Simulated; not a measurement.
# C₃H₉Sn+: a spread of methods and bases

How do the results and run time of C₃H₉Sn+ respond when the settings are drawn wide?

The runs use an electronic-structure code, Gaussian basis; the settings change from run to run.

### Step 1. The molecule

An earlier PBE0-D4 in a triple-zeta def2 set relaxation fixed the geometry. Sn takes a core potential in def2 sets; no spin-orbit term is included.

SMILES `[CH3][Sn+]([CH3])[CH3]`, 13 atoms, charge 1, spin multiplicity 1.

Atoms are counted from 1 here; the program's logs count them from 0.

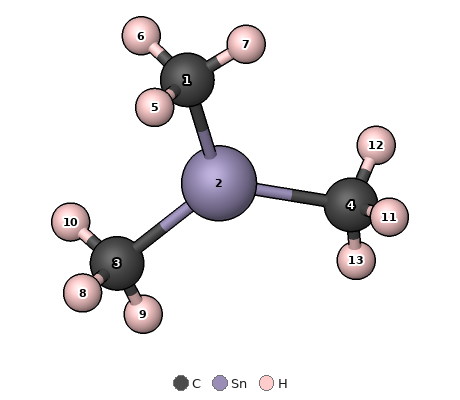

The structure; carbon dark grey, tin purple, hydrogen pink; atoms are numbered from 1 in the order of the file.

### Step 2. r2SCAN50/STO-3G

Options: charge +2, multiplicity 2, a point charge of 0.50 e beside it.

The input, in.yaml:

```yaml
crystal:
  periodic: [false, false, false]
  atoms:
    - {symbol: C, position_ang: [-0.595429, 1.825559, -0.817700]}
    - {symbol: Sn, position_ang: [0.000099, -0.024664, 0.001129]}
    - {symbol: C, position_ang: [1.376092, -0.034349, 1.599089]}
    - {symbol: C, position_ang: [-0.781140, -1.820008, -0.780753]}
    - {symbol: H, position_ang: [0.291976, 2.347726, -1.182661]}
    - {symbol: H, position_ang: [-1.044863, 2.429511, -0.026151]}
    - {symbol: H, position_ang: [-1.305858, 1.676878, -1.628535]}
    - {symbol: H, position_ang: [2.288100, 0.473886, 1.278024]}
    - {symbol: H, position_ang: [1.599533, -1.053590, 1.907955]}
    - {symbol: H, position_ang: [0.946823, 0.528129, 2.431455]}
    - {symbol: H, position_ang: [-0.529890, -1.874657, -1.842510]}
    - {symbol: H, position_ang: [-1.869364, -1.794531, -0.688326]}
    - {symbol: H, position_ang: [-0.376088, -2.679879, -0.251017]}
basis:
  gaussian: {orbitals: STO-3G, point_charges: [{charge: 0.50, position_ang: [6.781, 0.250, -0.730]}]}
total_charge: 2
magnetization: {spin_polarized: true, initial_magnetization: 1}
hamiltonian: {xc: {name: r2SCAN50}}
output: {forces: true}
```

Run with:

```
dft run in.yaml --threads 2 --pin off --events-out ev --progress --plain --max-ram 32768MiB --backend cpu
```

What it wrote (excerpt; [...] marks lines left out):

```text
Functional definition: r2SCAN50
  name "r2SCAN50"
  cite "Bursch, Neugebauer, Ehlert & Grimme, J. Chem. Phys. 156, 134105 (2022) doi:10.1063/5.0086040"
  cite "Furness, Kaplan, Ning, Perdew & Sun, J. Phys. Chem. Lett. 11, 8208 (2020) doi:10.1021/acs.jpclett.0c02405"
  cite "Furness, Kaplan, Ning, Perdew & Sun, J. Phys. Chem. Lett. 11, 9248 (2020) doi:10.1021/acs.jpclett.0c03077"
  parent r2scan
[...]
693 factors; integrals over basis functions are off by at most 3.2e-5 eV
[...]
mean field -165532.42225235 eV, -6083.2043158681 hartree, gradient 5.0e-7 eV, S^2 0.778829; 2 other end points of the search recorded, 0 dependent functions left out
[...]
reference -165532.42225711 eV, -6083.2043160433 hartree; 38, 37 occupied and 13, 14 virtual orbitals, 693 factors
Total energy: -165532.42225711 eV, -6083.2043160433 hartree
Atom 0 at    -0.595429     1.825559    -0.817700 Å, force    -1.027174     0.694489    -1.315239 eV/Å
Atom 1 at     0.000099    -0.024664     0.001129 Å, force     1.778458     0.257533     2.387241 eV/Å
Atom 2 at     1.376092    -0.034349     1.599089 Å, force    -0.770626     0.165762    -1.052821 eV/Å
Atom 3 at    -0.781140    -1.820008    -0.780753 Å, force    -1.381674    -0.757801    -1.609717 eV/Å
Atom 4 at     0.291976     2.347726    -1.182661 Å, force     0.706796    -0.376911    -0.130925 eV/Å
Atom 5 at    -1.044863     2.429511    -0.026151 Å, force    -0.276850    -0.315606     0.752922 eV/Å
Atom 6 at    -1.305858     1.676878    -1.628535 Å, force    -0.172520     0.070661    -0.195157 eV/Å
Atom 7 at     2.288100     0.473886     1.278024 Å, force     0.069673    -0.119874     0.124090 eV/Å
Atom 8 at     1.599533    -1.053590     1.907955 Å, force     0.147303    -0.022342     0.206447 eV/Å
Atom 9 at     0.946823     0.528129     2.431455 Å, force     0.055061    -0.108888     0.150471 eV/Å
Atom 10 at    -0.529890    -1.874657    -1.842510 Å, force     0.168965     0.210689    -0.290977 eV/Å
Atom 11 at    -1.869364    -1.794531    -0.688326 Å, force    -0.319636     0.250924     0.132725 eV/Å
Atom 12 at    -0.376088    -2.679879    -0.251017 Å, force     0.736324     0.042888     0.870078 eV/Å
Dipole moment:    -0.324936    -0.028862    -0.320254 e Å
```

Wall time 17 s (2 threads, shared host); peak memory 0.31 GiB.

Largest force 2.988 eV/Å, ⟨S²⟩ 0.779.

### Step 3. r2SCANh/def2-mTZVPP

Options: unrestricted orbitals, atoms shaken by 0.03 Å, density fitting with def2-universal-jkfit, finite nuclei.

The input, in.yaml:

```yaml
crystal:
  periodic: [false, false, false]
  atoms:
    - {symbol: C, position_ang: [-0.596416, 1.829196, -0.848847]}
    - {symbol: Sn, position_ang: [-0.000982, -0.046287, -0.009687]}
    - {symbol: C, position_ang: [1.453523, -0.091524, 1.626344]}
    - {symbol: C, position_ang: [-0.773488, -1.819549, -0.800598]}
    - {symbol: H, position_ang: [0.286691, 2.346582, -1.209226]}
    - {symbol: H, position_ang: [-1.019599, 2.462037, -0.031090]}
    - {symbol: H, position_ang: [-1.325752, 1.712395, -1.674293]}
    - {symbol: H, position_ang: [2.277372, 0.447048, 1.287129]}
    - {symbol: H, position_ang: [1.598344, -1.030101, 1.844543]}
    - {symbol: H, position_ang: [1.000623, 0.567887, 2.447514]}
    - {symbol: H, position_ang: [-0.499564, -1.862819, -1.860457]}
    - {symbol: H, position_ang: [-1.873454, -1.799324, -0.733528]}
    - {symbol: H, position_ang: [-0.450159, -2.696267, -0.234783]}
basis:
  gaussian: {orbitals: def2-mTZVPP, fitting: {mean_field: def2-universal-jkfit}, nuclear_model: gaussian}
total_charge: 1
magnetization: {spin_polarized: true, initial_magnetization: 0}
hamiltonian: {xc: {name: r2SCANh}}
output: {forces: true}
```

The command is unchanged.

What it wrote (excerpt; [...] marks lines left out):

```text
Functional definition: r2SCANh
  name "r2SCANh"
  cite "Bursch, Neugebauer, Ehlert & Grimme, J. Chem. Phys. 156, 134105 (2022) doi:10.1063/5.0086040"
  cite "Furness, Kaplan, Ning, Perdew & Sun, J. Phys. Chem. Lett. 11, 8208 (2020) doi:10.1021/acs.jpclett.0c02405"
  cite "Furness, Kaplan, Ning, Perdew & Sun, J. Phys. Chem. Lett. 11, 9248 (2020) doi:10.1021/acs.jpclett.0c03077"
  parent r2scan
[...]
605 factors; integrals over basis functions are off by at most 4.3e-1 eV
[...]
mean field -9082.44746888 eV, -333.7737881774 hartree, gradient 6.9e-6 eV, S^2 0.000000; 0 other end points of the search recorded, 0 dependent functions left out
[...]
reference -9082.44748047 eV, -333.7737886034 hartree; 24, 24 occupied and 114, 114 virtual orbitals, 605 factors
Total energy: -9082.44748047 eV, -333.7737886034 hartree
[...]
Atom 3 at    -0.773488    -1.819549    -0.800598 Å, force    -0.679586    -0.436888     0.067786 eV/Å
Atom 4 at     0.286691     2.346582    -1.209226 Å, force     0.228848     0.056858    -0.117014 eV/Å
Atom 5 at    -1.019599     2.462037    -0.031090 Å, force     0.186392    -0.493282    -0.597110 eV/Å
Atom 6 at    -1.325752     1.712395    -1.674293 Å, force     0.389336    -0.003270     0.554228 eV/Å
Atom 7 at     2.277372     0.447048     1.287129 Å, force     1.730381     0.658044    -0.645634 eV/Å
Atom 8 at     1.598344    -1.030101     1.844543 Å, force     1.006009    -5.024986     1.571394 eV/Å
Atom 9 at     1.000623     0.567887     2.447514 Å, force     0.545737    -1.285517    -0.899029 eV/Å
Atom 10 at    -0.499564    -1.862819    -1.860457 Å, force    -0.005291    -0.188118     0.151629 eV/Å
Atom 11 at    -1.873454    -1.799324    -0.733528 Å, force     0.265979     0.150011    -0.148409 eV/Å
Atom 12 at    -0.450159    -2.696267    -0.234783 Å, force     0.230098     0.105627    -0.260606 eV/Å
Dipole moment:    -0.015350     0.022758    -0.002326 e Å
```

Run time: 7.5 s. Hardware: 2 threads, shared host; peak memory 0.37 GiB.

Largest force 6.784 eV/Å, ⟨S²⟩ 0.000.

### Step 4. wB97X-V/def2-TZVPP

This run has charge +2, multiplicity 2.

The input, in.yaml:

```yaml
crystal:
  periodic: [false, false, false]
  atoms:
    - {symbol: C, position_ang: [-0.595429, 1.825559, -0.817700]}
    - {symbol: Sn, position_ang: [0.000099, -0.024664, 0.001129]}
    - {symbol: C, position_ang: [1.376092, -0.034349, 1.599089]}
    - {symbol: C, position_ang: [-0.781140, -1.820008, -0.780753]}
    - {symbol: H, position_ang: [0.291976, 2.347726, -1.182661]}
    - {symbol: H, position_ang: [-1.044863, 2.429511, -0.026151]}
    - {symbol: H, position_ang: [-1.305858, 1.676878, -1.628535]}
    - {symbol: H, position_ang: [2.288100, 0.473886, 1.278024]}
    - {symbol: H, position_ang: [1.599533, -1.053590, 1.907955]}
    - {symbol: H, position_ang: [0.946823, 0.528129, 2.431455]}
    - {symbol: H, position_ang: [-0.529890, -1.874657, -1.842510]}
    - {symbol: H, position_ang: [-1.869364, -1.794531, -0.688326]}
    - {symbol: H, position_ang: [-0.376088, -2.679879, -0.251017]}
basis:
  gaussian: {orbitals: def2-TZVPP}
total_charge: 2
magnetization: {spin_polarized: true, initial_magnetization: 1}
hamiltonian: {xc: {name: wB97X-V}}
output: {forces: true}
```

Same command.

What it wrote (excerpt; [...] marks lines left out):

```text
Functional definition: wB97X-V
  name "wB97X-V"
  cite "Mardirossian & Head-Gordon, Phys. Chem. Chem. Phys. 16, 9904 (2014) doi:10.1039/C3CP54374A"
  cite "Becke, J. Chem. Phys. 107, 8554 (1997) doi:10.1063/1.475007"
  cite "Vydrov & Van Voorhis, J. Chem. Phys. 133, 244103 (2010) doi:10.1063/1.3521275"
[...]
      + integral(e_c_pw_opposite_spin*poly(b97_u_opposite, cos0, cos1)) + vv10(b, c)
1503 factors; their error is unknown
390 factors; integrals over basis functions are off by at most 8.2e-6 eV
[...]
mean field -9066.68887853 eV, -333.1946706634 hartree, gradient 7.2e-6 eV, S^2 0.778036; 2 other end points of the search recorded, 0 dependent functions left out
[...]
reference -9066.68887644 eV, -333.1946705866 hartree; 24, 23 occupied and 245, 246 virtual orbitals, 1503 factors
Total energy: -9066.68887644 eV, -333.1946705866 hartree
[...]
Atom 3 at    -0.781140    -1.820008    -0.780753 Å, force    -0.533095    -3.003293    -0.411173 eV/Å
Atom 4 at     0.291976     2.347726    -1.182661 Å, force     0.142527    -0.035280    -0.087078 eV/Å
Atom 5 at    -1.044863     2.429511    -0.026151 Å, force    -0.108882    -0.019963     0.130537 eV/Å
Atom 6 at    -1.305858     1.676878    -1.628535 Å, force    -0.115475    -0.077156    -0.127617 eV/Å
Atom 7 at     2.288100     0.473886     1.278024 Å, force    -0.010180     0.157651    -0.917357 eV/Å
Atom 8 at     1.599533    -1.053590     1.907955 Å, force    -0.067609    -0.184640    -0.070028 eV/Å
Atom 9 at     0.946823     0.528129     2.431455 Å, force    -0.886855     0.189284    -0.152392 eV/Å
Atom 10 at    -0.529890    -1.874657    -1.842510 Å, force     0.613026     0.678730    -0.238314 eV/Å
Atom 11 at    -1.869364    -1.794531    -0.688326 Å, force    -0.278103     0.732377     0.529509 eV/Å
Atom 12 at    -0.376088    -2.679879    -0.251017 Å, force     0.172676     0.009253     0.199802 eV/Å
Dipole moment:     0.100600    -0.342918     0.141175 e Å
```

Wall time 2.7 min (2 threads, shared host); peak memory 1.6 GiB.

Largest force 3.226 eV/Å, ⟨S²⟩ 0.778.

### Step 5. r2SCANh/def2-mTZVP

Options: a point charge of -1.00 e beside it, D3(BJ) dispersion, relativity set to scalar.

Edit in.yaml of step 4 so:

```diff
@@ -17,6 +17,4 @@
 basis:
-  gaussian: {orbitals: def2-TZVPP}
-total_charge: 2
-magnetization: {spin_polarized: true, initial_magnetization: 1}
-hamiltonian: {xc: {name: wB97X-V}}
-output: {forces: true}
+  gaussian: {orbitals: def2-mTZVP, point_charges: [{charge: -1.00, position_ang: [5.897, 0.561, 0.952]}]}
+total_charge: 1
+hamiltonian: {xc: {name: r2SCANh}, dispersion: d3bj, pseudopotentials: {relativity: scalar}}
```

Launched as before.

What it wrote (excerpt; [...] marks lines left out):

```text
Warning: the engine holds no damping parameters fitted to this dispersion correction and functional, so the run takes those fitted to r2scanh beside the three-body term, which d3bj leaves out (hamiltonian.dispersion, under Limitations)
Functional definition: r2SCANh
  name "r2SCANh"
  cite "Bursch, Neugebauer, Ehlert & Grimme, J. Chem. Phys. 156, 134105 (2022) doi:10.1063/5.0086040"
  cite "Furness, Kaplan, Ning, Perdew & Sun, J. Phys. Chem. Lett. 11, 8208 (2020) doi:10.1021/acs.jpclett.0c02405"
  cite "Furness, Kaplan, Ning, Perdew & Sun, J. Phys. Chem. Lett. 11, 9248 (2020) doi:10.1021/acs.jpclett.0c03077"
  parent r2scan
[...]
1325 factors; their error is unknown
[...]
mean field -9086.23668038 eV, -333.9130391314 hartree, gradient 5.2e-5 eV, S^2 0.000000; 0 other end points of the search recorded, 0 dependent functions left out
reference -9086.23669250 eV, -333.9130395769 hartree; 24, 24 occupied and 96, 96 virtual orbitals, 1325 factors
Total energy: -9086.31337414 eV, -333.9158575753 hartree
Relativity: scalar
```

Run time: 4.4 s. Hardware: 2 threads, shared host; peak memory 0.28 GiB.

(Part 1 of 2 ends here.)
